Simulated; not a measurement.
# Direct or indirect: AgBr (Fm-3m)

```cif
data_structure
_symmetry_space_group_name_H-M 'P 1'
_symmetry_Int_Tables_number 1
_cell_length_a 4.0590
_cell_length_b 4.0590
_cell_length_c 4.0590
_cell_angle_alpha 60.000
_cell_angle_beta 60.000
_cell_angle_gamma 60.000
_cell_volume 47.29
loop_
_atom_site_label
_atom_site_type_symbol
_atom_site_fract_x
_atom_site_fract_y
_atom_site_fract_z
_atom_site_occupancy
Ag1 Ag 0.00000 0.00000 0.00000 1
Br1 Br 0.50000 0.50000 0.50000 1
```

Method: PBE, independent particles, without spin-orbit coupling, line width 0.1 eV (Gaussian). The band structure gives a fundamental gap of 0.67 eV. The spectrum of vertical transitions near the edge:

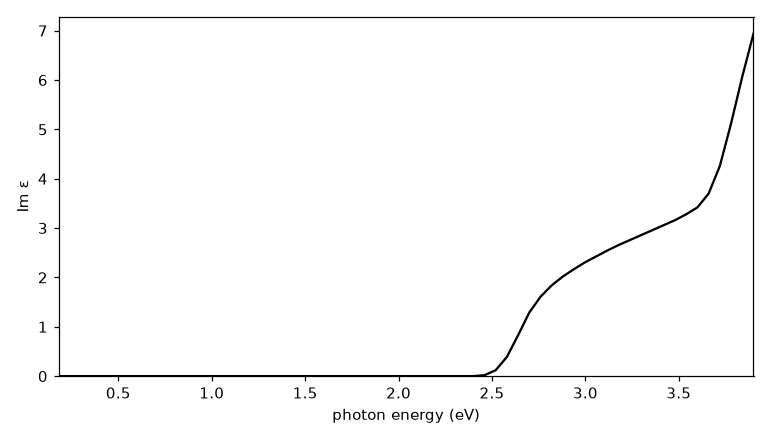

Question: Is the gap direct or indirect, and about where do vertical transitions set in?

Answer: Indirect, by the band path, whose least direct gap is 2.61 eV. The curves fit this: they stay near zero above 0.67 eV and rise only from about 2.6 eV, though a forbidden direct transition would look alike. Lines are broadened by 0.1 eV, which spreads the edge, and phonons, which would give weak absorption from the fundamental gap up, are left out.

Run times and hardware (PBE, AgBr, 2 atoms, k-mesh 7×7×7, cutoff 420 eV), all on 4 threads of Intel Xeon 6975P-C (Granite Rapids), shared host:

| run | dense mesh | wall time |
| --- | --- | --- |
| SCF and bands | – | 0.53 s |
| SCF and optical response | 10×10×10 | 5.8 s |

[Logs are printed without paths, hosts, clocks, repeated set-up lines and the standing remarks that a program may print on its own settings, such as how far it seeks lower states.]
